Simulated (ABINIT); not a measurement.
## How the form of the self-energy moves the gap of CaF2 (Fluorite)

Wanted: the gap of CaF2 (Fluorite) under several approximations, with cost.

Method: PBE and many-body steps on it, plane waves, in ABINIT 10.8.3.

## 1. Starting point

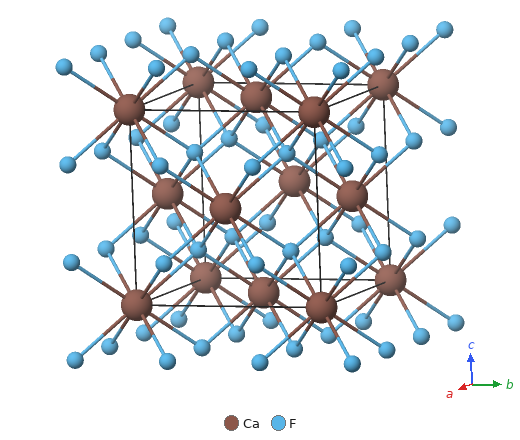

The cell as given, slightly off an axis (calcium brown, fluorine blue). This picture shows the conventional cell, with its axes. Some periodic images of atoms are drawn too.

The cell and positions come from the Crystallography Open Database and are kept as given unless a step says otherwise.

## 2. Empty states on the mesh, 6×6×6 mesh, 141 bands

This step: ABINIT 10.8.3; DFT, PBE, plane waves, norm-conserving pseudopotentials.

The sums over transitions need many empty states on a uniform mesh; this step solves for them.

The input, run.abi:

```
acell 3*1.0 Angstrom
rprim 
  0.000000000000 2.731000000000 2.731000000000
  2.731000000000 0.000000000000 2.731000000000
  2.731000000000 2.731000000000 -0.000000000000
ntypat 2
znucl 20 9
natom 3
typat 1 2 2
xred 
  0.000000000000 0.000000000000 0.000000000000
  0.250000000000 0.250000000000 0.250000000000
  0.750000000000 0.750000000000 0.750000000000
pp_dirpath "pseudos"
pseudos "Ca.upf, F.upf"
ecut 36
ngkpt 6 6 6
nshiftk 1
shiftk 0 0 0
kptopt 1
chksymbreak 0
irdden 1
istwfk *1
nband 141
prtvol 0
optdriver 6
gwr_task "HDIAGO"
paral_kgb 0
occopt 1
indata_prefix "in"
outdata_prefix "out"
tmpdata_prefix "tmp"
```

Launch:

```bash
$ OMP_NUM_THREADS=1 mpirun -n 4 abinit run.abi > log
```

The log of the run:

```text
.Version 10.8.3 of ABINIT. v10.8.2 released Aug 2026.

 Symmetries : space group Fm -3 m (#225); Bravais cF (face-center cubic)
[... echo of the input left out ...]
== DATASET  1 ==================================================================
-   mpi_nproc: 4, omp_nthreads: 1 (-1 if OMP is not activated)

--- !DatasetInfo
iteration_state: {dtset: 1, }
dimensions: {natom: 3, nkpt: 16, mband: 141, nsppol: 1, nspinor: 1, nspden: 1, mpw: 2874, }
cutoff_energies: {ecut:  36.0, pawecutdg:  -1.0, }
[...]
Indirect band gap semiconductor
 Fundamental gap:     7.332 (eV)
   VBM:     1.210 (eV) at k: [ 5.0000E-01,  5.0000E-01,  0.0000E+00]
   CBM:     8.542 (eV) at k: [ 0.0000E+00,  0.0000E+00,  0.0000E+00]
 Direct gap:         7.585 (eV) at k: [ 0.0000E+00,  0.0000E+00,  0.0000E+00]

== END DATASET(S) ==============================================================
================================================================================

 -outvars: echo values of variables after computation  --------
           etotal      0.0000000000E+00
            nband         141
             nkpt          16
          spgroup         225
 [... the other variables as echoed above ...]

 Calculation completed.
```

Wall time 72 s (4 MPI ranks of Arm Neoverse V1, shared host); peak memory 2 GiB; 4.8 min of CPU time.

This step gave:

```
gap                                                           : 7.332 eV
k of the valence top                                          : 0.5, 0.5, 0
k of the conduction bottom                                    : 0, 0, 0
least direct gap                                              : 7.585 eV
k points computed                                             : 16
lowest point of the top converged band, above the valence top : 111.6857 eV
```

On this mesh the gap is 7.332 eV.

The density comes from a self-consistent run that is not shown.

## 3. Screening, 6×6×6 mesh, 133 bands, screening to 190.5 eV

The RPA dielectric matrix is built and inverted for each q.

This step: RPA screening on PBE, plane waves, norm-conserving pseudopotentials.

Edit run.abi of step 2 so:

```diff
@@ -21,10 +21,11 @@
 chksymbreak 0
-irdden 1
 istwfk *1
-nband 141
-prtvol 0
-optdriver 6
-gwr_task "HDIAGO"
-paral_kgb 0
 occopt 1
+irdwfk 1
+optdriver 3
+nband 133
+ecuteps 7
+inclvkb 2
+awtr 1
+symchi 1
 indata_prefix "in"
```

The log of the run:

```text
.Version 10.8.3 of ABINIT. v10.8.2 released Aug 2026.

 Symmetries : space group Fm -3 m (#225); Bravais cF (face-center cubic)
[... echo of the input left out ...]
== DATASET  1 ==================================================================
-   mpi_nproc: 4, omp_nthreads: 1 (-1 if OMP is not activated)

--- !DatasetInfo
iteration_state: {dtset: 1, }
dimensions: {natom: 3, nkpt: 16, mband: 133, nsppol: 1, nspinor: 1, nspden: 1, mpw: 2874, }
cutoff_energies: {ecut:  36.0, pawecutdg:  -1.0, }
electrons: {nelect:   2.40000000E+01, charge:   0.00000000E+00, occopt:   1.00000000E+00, tsmear:   1.00000000E-02, }

 SCREENING: Calculation of the susceptibility and dielectric matrices

 Based on a program developped by R.W. Godby, V. Olevano, G. Onida, and L. Reining.
 Incorporated in ABINIT by V. Olevano, G.-M. Rignanese, and M. Torrent.
.Using double precision arithmetic ; gwpc =  8

[... cell and pseudopotentials left out ...]
--------------------------------------------------------------------------------

 ==== K-mesh for the wavefunctions ====
 Number of points in the irreducible wedge :    16
[... list of points left out ...]
 Together with 48 symmetry operations and time-reversal symmetry
 yields   216 points in the full Brillouin Zone.

 ==== Q-mesh for the screening function ====
 Number of points in the irreducible wedge :    16
[... list of points left out ...]
 Together with 48 symmetry operations and time-reversal symmetry
 yields   216 points in the full Brillouin Zone.

 setmesh: FFT mesh size selected  =    30x   30x   30
          total number of points  =        27000

 vcoul_init : cutoff-mode = AUXILIARY_FUNCTION
 q-points for optical limit:   1
     1)      0.000010    0.000020    0.000030

- screening: taking advantage of time-reversal symmetry
- Maximum band index for partially occupied states nbvw = 12
- Remaining bands to be divided among processors   nbcw = 121
- Number of bands treated by each node ~30

 Number of electrons calculated from density =   24.0000; Expected =   24.0000
 average of density, n =  0.087301
 r_s =    1.3984
 omega_plasma =   28.5013 [eV]

 calculating chi0 at frequencies [eV] :
  1    0.000000E+00    0.000000E+00
  2    0.000000E+00    2.850135E+01

--------------------------------------------------------------------------------
  q-point number  1        q = ( 0.000000, 0.000000, 0.000000) [r.l.u.]
--------------------------------------------------------------------------------
[... chi0 elements left out ...]
 For q-point:  0.000010 0.000020 0.000030
  dielectric constant =   2.1793
  dielectric constant without local fields =   2.3639

  Average fulfillment of the sum rule on Im[epsilon] for q-point    1 :     68.27  [%]
[... wings left out ...]
  q-point number  2        q = ( 0.166667, 0.000000, 0.000000) [r.l.u.]
--------------------------------------------------------------------------------
[... chi0 elements left out ...]
  Average fulfillment of the sum rule on Im[epsilon] for q-point    2 :     79.61  [%]

 [... 14 further q-points ...]
```

Wall time 4.5 min (4 MPI ranks); peak memory 1.7 GiB.

Numbers from this step:

| Quantity | Value |
| --- | --- |
| ε∞ with local fields, on this mesh, along the program's q direction | 2.179 |
| the same without local fields | 2.364 |
| plasma frequency | 28.50 eV |
| plane waves in the screening matrix | 259 |

Local fields lower ε∞ by 8 %.

## 4. G0W0, Godby-Needs plasmon pole

The self-energy is evaluated for the states that the input lists, and the levels follow from it, in one-shot runs by the linearised quasiparticle equation.

This step: G0W0 on PBE, plane waves, norm-conserving pseudopotentials.

Edit run.abi of step 3 so:

```diff
@@ -24,8 +24,17 @@
 irdwfk 1
-optdriver 3
+optdriver 4
 nband 133
+gwcalctyp 0
+ecutsigx 36
+symsigma 1
+nkptgw 2
+kptgw 
+  0.5000000000 0.5000000000 0.0000000000
+  0.0000000000 0.0000000000 0.0000000000
+bdgw 
+  10 14
+  10 15
 ecuteps 7
-inclvkb 2
-awtr 1
-symchi 1
+irdscr 1
+ppmodel 1
 indata_prefix "in"
```

The log of the run:

```text
.Version 10.8.3 of ABINIT. v10.8.2 released Aug 2026.

 Symmetries : space group Fm -3 m (#225); Bravais cF (face-center cubic)
[... echo of the input left out ...]
== DATASET  1 ==================================================================
-   mpi_nproc: 4, omp_nthreads: 1 (-1 if OMP is not activated)

--- !DatasetInfo
iteration_state: {dtset: 1, }
dimensions: {natom: 3, nkpt: 16, mband: 133, nsppol: 1, nspinor: 1, nspden: 1, mpw: 2874, }
cutoff_energies: {ecut:  36.0, pawecutdg:  -1.0, }
electrons: {nelect:   2.40000000E+01, charge:   0.00000000E+00, occopt:   1.00000000E+00, tsmear:   1.00000000E-02, }

 SIGMA: Calculation of the GW corrections

 Based on a program developped by R.W. Godby, V. Olevano, G. Onida, and L. Reining.
 Incorporated in ABINIT by V. Olevano, G.-M. Rignanese, and M. Torrent.
.Using double precision arithmetic ; gwpc =  8

[... cell and pseudopotentials left out ...]
--------------------------------------------------------------------------------

 ==== K-mesh for the wavefunctions ====
 Number of points in the irreducible wedge :    16
[... list of points left out ...]
 Together with 48 symmetry operations and time-reversal symmetry
 yields   216 points in the full Brillouin Zone.

 ==== Q-mesh for screening function ====
 Number of points in the irreducible wedge :    16
[... list of points left out ...]
 Together with 48 symmetry operations and time-reversal symmetry
 yields   216 points in the full Brillouin Zone.

 vcoul_init : cutoff-mode = AUXILIARY_FUNCTION
 q-points for optical limit:   1
     1)      0.000010    0.000020    0.000030
 setmesh: FFT mesh size selected  =    40x   40x   40
          total number of points  =        64000

 Number of electrons calculated from density =   24.0000; Expected =   24.0000
 average of density, n =  0.087301
 r_s =    1.3984
 omega_plasma =   28.5013 [eV]

 === KS Band Gaps ===
  >>>> For spin  1
   Minimum direct gap =   7.5850 [eV], located at k-point      :   0.0000  0.0000  0.0000
   Fundamental gap    =   7.3322 [eV], Top of valence bands at :   0.5000  0.5000  0.0000
                                       Bottom of conduction at :   0.0000  0.0000  0.0000
 SIGMA fundamental parameters:
 PLASMON POLE MODEL  1
 number of plane-waves for SigmaX                 2741
 number of plane-waves for SigmaC and W            259
 number of plane-waves for wavefunctions          2741
 number of bands                                   133
 number of independent spin polarizations            1
 number of spinorial components                      1
 number of k-points in IBZ                          16
 number of q-points in IBZ                          16
 number of symmetry operations                      48
 number of k-points in BZ                          216
 number of q-points in BZ                          216
 number of frequencies for dSigma/dE                 9
 frequency step for dSigma/dE [eV]                0.25
 number of omega for Sigma on real axis              0
 max omega for Sigma on real axis  [eV]           0.00
 zcut for avoiding poles [eV]                     0.10

 EPSILON^-1 parameters (SCR file):
 dimension of the eps^-1 matrix on file            259
 dimension of the eps^-1 matrix used               259
 number of plane-waves for wavefunctions          2741
 number of bands                                   133
 number of q-points in IBZ                          16
 number of frequencies                               2
 number of real frequencies                          1
 number of imag frequencies                          1

 matrix elements of self-energy operator (all in [eV])

 Perturbative Calculation

--- !SelfEnergy_ee
iteration_state: {dtset: 1, }
kpoint     : [   0.500,    0.500,    0.000, ]
spin       : 1
KS_gap     :    8.145
QP_gap     :   12.498
Delta_QP_KS:    4.353
data: !SigmaeeData |
     Band     E0 <VxcDFT>   SigX SigC(E0)      Z dSigC/dE  Sig(E)    E-E0       E
       10   0.851 -22.573 -30.137   4.972   0.814  -0.228 -24.684  -2.112  -1.261
       11   0.851 -22.573 -30.137   4.972   0.814  -0.228 -24.684  -2.112  -1.261
       12   1.210 -23.182 -30.767   5.057   0.814  -0.229 -25.239  -2.057  -0.848
       13   9.354 -13.312  -7.386  -3.307   0.877  -0.141 -11.016   2.296  11.650
       14  10.751 -15.901  -8.408  -3.915   0.873  -0.146 -12.779   3.122  13.873

--- !SelfEnergy_ee
iteration_state: {dtset: 1, }
kpoint     : [   0.000,    0.000,    0.000, ]
spin       : 1
KS_gap     :    7.585
QP_gap     :   10.623
Delta_QP_KS:    3.038
data: !SigmaeeData |
     Band     E0 <VxcDFT>   SigX SigC(E0)      Z dSigC/dE  Sig(E)    E-E0       E
       10   0.957 -22.744 -30.353   4.999   0.814  -0.228 -24.870  -2.126  -1.169
       11   0.957 -22.744 -30.353   4.999   0.814  -0.228 -24.870  -2.126  -1.169
       12   0.957 -22.744 -30.353   4.999   0.814  -0.228 -24.870  -2.126  -1.169
       13   8.542  -9.286  -5.120  -3.141   0.890  -0.124  -8.373   0.912   9.454
       14  10.399 -14.763  -7.265  -3.970   0.875  -0.143 -11.677   3.086  13.485
       15  10.399 -14.763  -7.265  -3.970   0.875  -0.143 -11.677   3.086  13.485

== END DATASET(S) ==============================================================
================================================================================

 -outvars: echo values of variables after computation  --------
           etotal      0.0000000000E+00
            nband         133
             nkpt          16
          spgroup         225
 [... the other variables as echoed above ...]

 Calculation completed.
```

Elapsed: 31 s, on 4 MPI ranks; peak memory 1.7 GiB; 2.1 min of CPU time.

This step gave:

* G0W0 gap on the points computed: 10.30 eV
* starting gap on the mesh: 7.332 eV
* k of the valence top: 0.5, 0.5, 0
* k of the conduction bottom: 0, 0, 0
* Z at the valence top: 0.814
* Z at the conduction bottom: 0.89
* least direct G0W0 gap on the computed points: 10.62 eV

The gap on the mesh goes from 7.33 eV to 10.30 eV, a correction of +2.97 eV.

## 5. G0W0, Hybertsen-Louie plasmon pole

Edit run.abi of step 4 so:

```diff
@@ -38,3 +38,3 @@
 irdscr 1
-ppmodel 1
+ppmodel 2
 indata_prefix "in"
```

The log of the run:

```text
.Version 10.8.3 of ABINIT. v10.8.2 released Aug 2026.

 Symmetries : space group Fm -3 m (#225); Bravais cF (face-center cubic)
[... echo of the input left out ...]
== DATASET  1 ==================================================================
-   mpi_nproc: 4, omp_nthreads: 1 (-1 if OMP is not activated)

--- !DatasetInfo
iteration_state: {dtset: 1, }
dimensions: {natom: 3, nkpt: 16, mband: 133, nsppol: 1, nspinor: 1, nspden: 1, mpw: 2874, }
cutoff_energies: {ecut:  36.0, pawecutdg:  -1.0, }
electrons: {nelect:   2.40000000E+01, charge:   0.00000000E+00, occopt:   1.00000000E+00, tsmear:   1.00000000E-02, }

 SIGMA: Calculation of the GW corrections

 Based on a program developped by R.W. Godby, V. Olevano, G. Onida, and L. Reining.
 Incorporated in ABINIT by V. Olevano, G.-M. Rignanese, and M. Torrent.
.Using double precision arithmetic ; gwpc =  8

[... cell and pseudopotentials left out ...]
--------------------------------------------------------------------------------

 ==== K-mesh for the wavefunctions ====
 Number of points in the irreducible wedge :    16
[... list of points left out ...]
 Together with 48 symmetry operations and time-reversal symmetry
 yields   216 points in the full Brillouin Zone.

 ==== Q-mesh for screening function ====
 Number of points in the irreducible wedge :    16
[... list of points left out ...]
 Together with 48 symmetry operations and time-reversal symmetry
 yields   216 points in the full Brillouin Zone.

 vcoul_init : cutoff-mode = AUXILIARY_FUNCTION
 q-points for optical limit:   1
     1)      0.000010    0.000020    0.000030
 setmesh: FFT mesh size selected  =    40x   40x   40
          total number of points  =        64000

 Number of electrons calculated from density =   24.0000; Expected =   24.0000
[...]
number of omega for Sigma on real axis              0
 max omega for Sigma on real axis  [eV]           0.00
 zcut for avoiding poles [eV]                     0.10

 EPSILON^-1 parameters (SCR file):
 dimension of the eps^-1 matrix on file            259
 dimension of the eps^-1 matrix used               259
 number of plane-waves for wavefunctions          2741
 number of bands                                   133
 number of q-points in IBZ                          16
 number of frequencies                               2
 number of real frequencies                          1
 number of imag frequencies                          1

 matrix elements of self-energy operator (all in [eV])

 Perturbative Calculation

--- !SelfEnergy_ee
iteration_state: {dtset: 1, }
kpoint     : [   0.500,    0.500,    0.000, ]
spin       : 1
KS_gap     :    8.145
QP_gap     :   13.148
Delta_QP_KS:    5.003
data: !SigmaeeData |
     Band     E0 <VxcDFT>   SigX SigC(E0)      Z dSigC/dE  Sig(E)    E-E0       E
       10   0.851 -22.573 -30.137   4.239   0.878  -0.139 -25.492  -2.919  -2.068
       11   0.851 -22.573 -30.137   4.239   0.878  -0.139 -25.492  -2.919  -2.068
       12   1.210 -23.182 -30.767   4.326   0.877  -0.140 -26.041  -2.859  -1.650
[...]
--- !SelfEnergy_ee
iteration_state: {dtset: 1, }
kpoint     : [   0.000,    0.000,    0.000, ]
spin       : 1
KS_gap     :    7.585
QP_gap     :   11.225
Delta_QP_KS:    3.640
data: !SigmaeeData |
     Band     E0 <VxcDFT>   SigX SigC(E0)      Z dSigC/dE  Sig(E)    E-E0       E
[...]
14  10.399 -14.763  -7.265  -4.242   0.904  -0.107 -11.821   2.942  13.342
       15  10.399 -14.763  -7.265  -4.242   0.904  -0.107 -11.821   2.942  13.342

== END DATASET(S) ==============================================================
================================================================================

 -outvars: echo values of variables after computation  --------
           etotal      0.0000000000E+00
            nband         133
             nkpt          16
          spgroup         225
 [... the other variables as echoed above ...]

 Calculation completed.
```

Elapsed: 30 s, on 4 MPI ranks; peak memory 1.7 GiB; 2 min of CPU time.

This step gave:

```
G0W0 gap on the points computed              : 10.91 eV
starting gap on the mesh                     : 7.332 eV
k of the valence top                         : 0.5, 0.5, 0
k of the conduction bottom                   : 0, 0, 0
Z at the valence top                         : 0.877
Z at the conduction bottom                   : 0.918
least direct G0W0 gap on the computed points : 11.23 eV
```

Against G0W0 in ABINIT (6×6×6 mesh, 133 bands, screening to 190.5 eV, Godby-Needs plasmon pole), the gap moves by +0.603 eV.

## 6. G0W0, von der Linden-Horsch plasmon pole

Edit run.abi of step 5 so:

```diff
@@ -38,3 +38,3 @@
 irdscr 1
-ppmodel 2
+ppmodel 3
 indata_prefix "in"
```

The log of the run:

```text
.Version 10.8.3 of ABINIT. v10.8.2 released Aug 2026.

 Symmetries : space group Fm -3 m (#225); Bravais cF (face-center cubic)
[... echo of the input left out ...]
== DATASET  1 ==================================================================
-   mpi_nproc: 4, omp_nthreads: 1 (-1 if OMP is not activated)

--- !DatasetInfo
iteration_state: {dtset: 1, }
dimensions: {natom: 3, nkpt: 16, mband: 133, nsppol: 1, nspinor: 1, nspden: 1, mpw: 2874, }
cutoff_energies: {ecut:  36.0, pawecutdg:  -1.0, }
[...]
Band     E0 <VxcDFT>   SigX SigC(E0)      Z dSigC/dE  Sig(E)    E-E0       E
[...]
14  10.399 -14.763  -7.265  -4.227   0.925  -0.081 -11.736   3.027  13.427
       15  10.399 -14.763  -7.265  -4.227   0.925  -0.081 -11.736   3.027  13.427

== END DATASET(S) ==============================================================
================================================================================

 -outvars: echo values of variables after computation  --------
           etotal      0.0000000000E+00
            nband         133
             nkpt          16
          spgroup         225
 [... the other variables as echoed above ...]

 Calculation completed.
```

The job ended after 13 s (4 MPI ranks; peak memory 1.6 GiB; 52 s of CPU time).

Numbers from this step:

```
G0W0 gap on the points computed              : 10.54 eV
starting gap on the mesh                     : 7.332 eV
k of the valence top                         : 0.5, 0.5, 0
k of the conduction bottom                   : 0, 0, 0
least direct G0W0 gap on the computed points : 10.88 eV
```

Against G0W0 in ABINIT (6×6×6 mesh, 133 bands, screening to 190.5 eV, Godby-Needs plasmon pole), the gap moves by +0.235 eV.

[end of part 1 of 2]

[Paths, hosts, dates, memory and timing lines, banners, echoed tables and standing remarks are left out of the program output.]

[Logs are printed without paths, hosts, clocks, repeated set-up lines and the standing remarks that a program may print on its own settings, such as how far it seeks lower states.]

[Runs of the session that timed out or met a known fault of the program may be left out.]

[Hosts, paths, dates, database ids (printed as entryN), source tags and the programs' standing remarks are cut or masked in the printed files.]

[G0W0 gaps are taken among the corrected bands and points alone; a level outside them can change the order at an edge.]

[Where the unnamed code stands beside ABINIT at settings called matched, ABINIT's density can come from a denser mesh and the files from another edition; pairs whose starting gaps differed by over 0.03 eV were left out, so agreement reads better than it is.]
